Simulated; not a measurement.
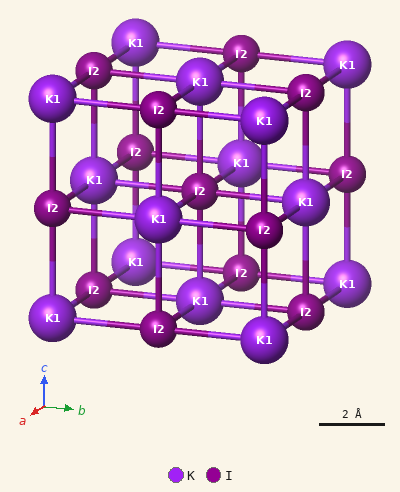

**Figure 1.** The input geometry (ball-and-stick view of the cell 4 times as large as that of the calculation, set on its symmetry axes, seen slightly off an axis; atoms are numbered from 1 in the order of the input). An atom can appear more than once, as a periodic image. Near neighbours in the periodic cell (some may lie outside the picture): K has 6 I at 3.52 Å; I has 6 K at 3.52 Å.

## Run report: KI, single-point calculation

System: KI (Fm-3m, 2 atoms in the cell).
Method: DFT, PBE, plane waves, PAW, spin-orbit coupling.

The structure derives from an entry of the Crystallography Open Database. Figures and captions count atoms from 1; the log counts them from 0 in places.

**Input**
```yaml
crystal:
  lattice:
    - [0.0, 3.5245498478, 3.5245498478]
    - [3.5245498478, 0.0, 3.5245498478]
    - [3.5245498478, 3.5245498478, 0.0]
  atoms:
    - { symbol: K, position: [0.0, 0.0, 0.0] }
    - { symbol: I, position: [0.5, 0.5, 0.5] }
  symmetry: { detect: false }
basis:
  ecutwfc: 420
  ecutrho_ratio: 4
kpoints:
  mp_grid: { grid: [2, 2, 2] }
hamiltonian:
  xc: pbe
scf:
  occupations: { method: gaussian, width: 0.05 }
  initial_density: { chi_scale: 0.0 }
output:
  forces: true
  stress: true
magnetization:
  noncollinear: true
  spin_orbit: true
```

Hardware: 4 threads of Arm Neoverse V2, 24 GiB of memory available, shared host.

Run as:
```bash
dft run input.yaml --threads 4 --pin off --max-ram 9216MiB --backend cpu --events-out ev --progress --plain --runs-dir out
```

**Output**
```
Engine: dft, aarch64-unknown-linux-gnu
Pseudopotentials: kind: paw_fr
Pseudopotential: K, paw_fr, valence charge 9, recommended cutoff 420 eV (normal), K.paw#standard-fr
Pseudopotential: I, paw_fr, valence charge 17, recommended cutoff 420 eV (normal), I.paw#standard-fr
Functional definition: PBE
  parameter kappa = 0.804
  parameter beta = 0.06672455060314922
  exchange = pbe_x(kappa = kappa, mu = beta*pi^2/3)
  correlation = pbe_c(beta = beta)
non-collinear run that drives no moment, with spin-orbit: no starting moment large enough to seed its density (crystal.atoms[].spin), no starting occupations that ask for one, no magnetisation constraint and no magnetic field, so the semilocal B_xc is pinned to zero
Crystal: 2 atoms, lattice volume = 87.567 Å³
Basis set: ecut = 420 eV, 1687 PW (Γ), exchange–correlation on 72×72×72 points (8 copies of the dense FFT grid, shifted against one another)
Bands: 34, of which v1, the nominal top of the filled ones, is band 26 counted from 1 (25 counted from 0)
Symmetry: 1 space group operations
k-points: 8
Projection manifold: j_resolved (fully-relativistic pseudo-atomic orbitals)
Non-local potential: K, projectors of the file, l = 0: 3, l = 1: 4, l = 2: 4
Non-local potential: I, projectors of the file, l = 0: 2, l = 1: 4, l = 2: 4, l = 3: 4
PAW form: soft (Blöchl's): semilocal exchange-correlation on the pseudo side does not see the compensation charge
PAW one-centre angular grid: K, 110 points (default); XC on 64 Gauss nodes
PAW one-centre angular grid: I, 590 points (default); XC on 96 Gauss nodes
Initial density: superposition of atomic densities (chi_scale 0, normalization cell)
Initial wavefunctions: pseudopotential atomic-orbital guess
Functional: x = pbe(κ = 0.804, μ = 0.2195149727645171), c = pbe(β = 0.06672455060314922)
SCF iter   1: F=—  HF=-9056.672497 eV  |F-HF|=—  |Δ(HF+E_count)|=         —  Δρ=1.25e-2  dr2=4.12e-1  dr2_m=5.51e-15 (ungated)  ethr=3.10e-3  |M|=3.92e-9 ∫|m|=2.29e-7 μB  |m|>n=0.0e0 m-floor=0.0e0 τ_xc=0.0e0  β_m=0.30  ⟨swp⟩=13.1  Hψ=948  notcnv=0
preconditioner: auto → none  [insulator: Δε(μ)=3.860 eV  Ē_g=13.803 eV  σ=0.050 eV  W_gap=1.00  n_scr=14 (ndim 8)  ℏωp=14.8 eV  f_vac=0.011  D(μ)=0.00/eV (n_scr^D=0)  ε∞_Penn≈2.2]
SCF iter   2: F=—  HF=-9056.583901 eV  |F-HF|=—  |Δ(HF+E_count)|=   8.86e-2  Δρ=7.09e-3  dr2=1.08e-1  dr2_m=5.71e-15 (ungated)  ethr=1.58e-3  |M|=1.26e-8 ∫|m|=2.23e-7 μB  |m|>n=0.0e0 m-floor=0.0e0 τ_xc=0.0e0  β_m=0.45  ⟨swp⟩=3.0  Hψ=201  notcnv=0  defer=30
SCF iter   3: F=—  HF=-9056.584415 eV  |F-HF|=—  |Δ(HF+E_count)|=   5.14e-4  Δρ=2.78e-3  dr2=5.79e-3  dr2_m=9.06e-15 (ungated)  ethr=4.14e-4  |M|=1.11e-8 ∫|m|=2.28e-7 μB  |m|>n=0.0e0 m-floor=0.0e0 τ_xc=0.0e0  β_m=0.62  ⟨swp⟩=3.1  Hψ=182  notcnv=0  defer=30
SCF iter   4: F=—  HF=-9056.590353 eV  |F-HF|=—  |Δ(HF+E_count)|=   5.94e-3  Δρ=3.51e-4  dr2=1.32e-4  dr2_m=1.10e-14 (ungated)  ethr=2.23e-5  |M|=1.52e-8 ∫|m|=2.20e-7 μB  |m|>n=0.0e0 m-floor=0.0e0 τ_xc=0.0e0  β_m=0.67  ⟨swp⟩=3.1  Hψ=227  notcnv=0  defer=30
SCF iter   5: F=—  HF=-9056.590570 eV  |F-HF|=—  |Δ(HF+E_count)|=   2.17e-4  Δρ=5.60e-5  dr2=2.15e-6  dr2_m=7.70e-15 (ungated)  ethr=5.07e-7  |M|=9.73e-9 ∫|m|=2.24e-7 μB  |m|>n=0.0e0 m-floor=0.0e0 τ_xc=0.0e0  β_m=0.80  ⟨swp⟩=2.0  Hψ=160  notcnv=0  defer=30
SCF iter   6: F=—  HF=-9056.590549 eV  |F-HF|=—  |Δ(HF+E_count)|=   2.15e-5  Δρ=1.22e-5  dr2=1.26e-7  dr2_m=5.77e-15 (ungated)  ethr=8.25e-9  |M|=7.22e-17 ∫|m|=6.79e-16 μB  |m|>n=0.0e0 m-floor=0.0e0 τ_xc=0.0e0  β_m=0.72  ⟨swp⟩=2.2  Hψ=205  notcnv=0  defer=30
SCF iter   7: F=-9056.590549 eV  HF=-9056.590549 eV  |F-HF|=2.85e-9  |Δ(HF+E_count)|=   1.85e-8  Δρ=4.26e-6  dr2=1.25e-8  dr2_m=1.05e-15 (ungated)  ethr=3.85e-10  |M|=1.01e-16 ∫|m|=6.37e-16 μB  |m|>n=0.0e0 m-floor=0.0e0 τ_xc=0.0e0  ⟨swp⟩=4.0  Hψ=441  notcnv=0
SCF 1 converged in 7 iterations: F = -9056.590549 eV  dr2 = 1.25e-8
  greatest PAW one-centre occupation: 0.998 electrons in one spin orbital (limit 2), on the I atom at site 1 (counted from 0), in its partial waves of l = 2
```

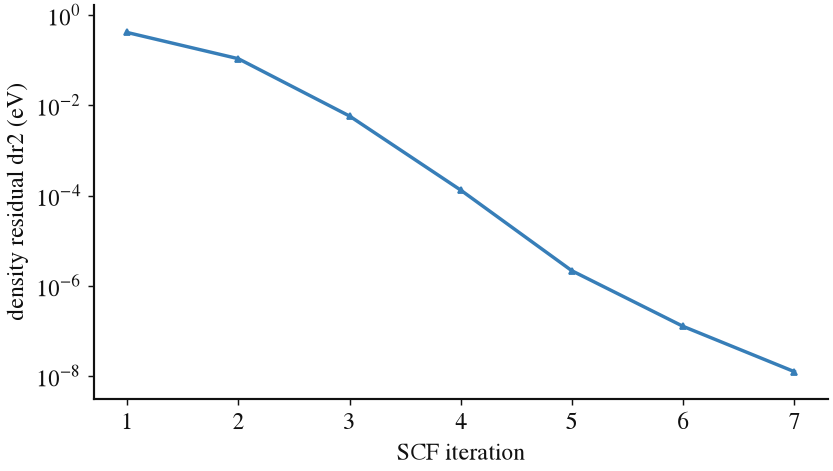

**Figure 2.** Convergence of the self-consistent field: density residual dr2 against the SCF iteration. The residual falls at every step.

```
SCF converged after 7 iterations
Magnetization: |M| = 0.0000 μB,  M = (+0.0000, +0.0000, -0.0000) μB
Absolute magnetization: 0.0000 μB (∫|m|, with the PAW one-centre terms)
  site 0: m = (-0.0000, +0.0000, +0.0000) μB, |m| = 0.0000 μB  (R = 1.45 Å)
  site 1: m = (+0.0000, -0.0000, -0.0000) μB, |m| = 0.0000 μB  (R = 1.45 Å)
Free energy (F): -9056.590549 eV
Harris-Foulkes:  -9056.590549 eV  (|F-HF|=2.85e-9)
Internal energy: -9056.590549 eV  (E = F + TS)
E sigma→0 (E₀):  -9056.590549 eV
Fermi energy:    4.545491 eV
--- Per-component energies (eV) ---
  E_band       = -517.426508
  E_kinetic    = 444.076753
  E_local      = -2825.891170  (includes V_loc(G=0)·N_el)
  E_nonlocal   = -76.299693
  E_hartree    = 1341.553886
  E_xc         = -263.808899
  E_vxc        = -294.161337  (∫ρ·V_xc dr)
  E_paw        = -5602.962003  (= ΣΔE_a)
  E_vpaw       = -448.259440  (= ΣTr[D̂ρ^β])
  E_aug_tail   = -0.000017  (compensation charges beyond the density's cutoff)
  E_ewald      = -2073.259405
  E_smearing   = -0.000000  (= −TS)
  E_closure    = 0.000000  (closes the sum)
  Σ components = -9056.590549   (vs F -9056.590549, Δ=0.00e0)
--- Forces (eV/Å), atoms counted from 1 ---
  atom   1  K      0.00001479     0.00000644     0.00000469
  atom   2  I     -0.00003776    -0.00001651    -0.00001179
  max |Σ_I F_I| component: 2.30e-5 eV/Å
--- Stress (GPa, compression-positive) ---
        1.363616       0.000001       0.000001
        0.000001       1.363615      -0.000001
        0.000001      -0.000001       1.363615
  P = ⅓ Tr σ = 1.3636 GPa (13.636 kbar)
```

**Results in brief**

```csv
quantity,value
outcome,converged
space group (tolerance 0.01 Å),Fm-3m (225)
electrons treated,26
free energy,−9056.5905 eV
Fermi energy,4.545 eV
net moment of the cell,0.00 μB
integrated absolute moment,0.00 μB
pressure,1.36 GPa
largest force (length of the vector),under 0.001 eV/Å
wall time,1 s (CPU time 3.4 s)
peak memory,0.51 GiB
```

**Remarks**

Settings chosen away from the usual ones: kpoints.mp_grid.grid = [2, 2, 2], crystal.symmetry = {"detect": false}, scf.initial_density.chi_scale = 0.0. These settings are looser than, or depart from, a standard set-up, so the numbers are not reference values for this system.
